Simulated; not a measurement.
MgO

```
CELL_PARAMETERS angstrom
3.48330 0.00000 0.00000
-1.74165 3.01662 0.00000
0.00000 0.00000 4.85049
ATOMIC_POSITIONS crystal
Mg 0.66667 0.33333 0.75000
Mg 0.33333 0.66667 0.25000
O 0.66667 0.33333 0.25000
O 0.33333 0.66667 0.75000
```

Space group P6₃/mmc; a structure from a database of computed crystals, not necessarily the ambient phase; computed pressure about −8 GPa in this cell.

All numbers below come from an electronic-structure code, DFT PBE, scalar-relativistic, plane waves, PAW.

What will maps of the valence pseudo-density and electron localisation function show?

Mg–O (2.01 Å): ρ at the midpoint is about 0.41 e/Å³; the ELF peaks at about 0.85 in the valence shell of O, 0.7 Å from its nucleus, and is about 0.35 at the midpoint (an ionic contact with no shared pair).

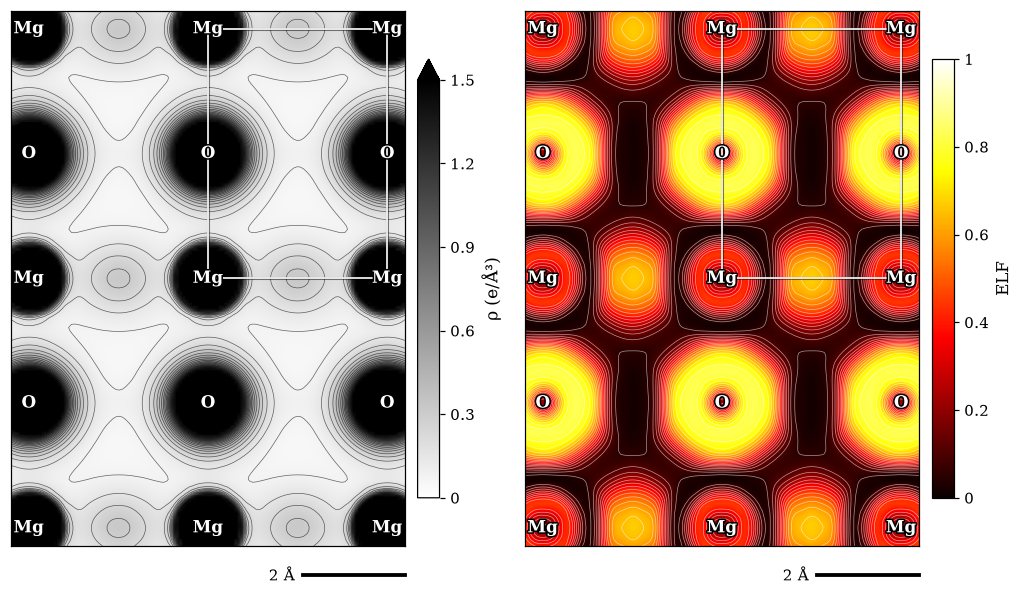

Computed valence pseudo-density and electron localisation function on the (100) plane of the conventional cell, in this order. 

Core electrons are frozen (PAW), and the valence fields are smoothed inside the atomic spheres.

Time and hardware: the PBE single point behind this (4 atoms in its input) took 4.1 s on one thread of Arm Neoverse V2, with a peak memory of 0.33 GiB. The host was shared, so the time is rough. The program was a development build.
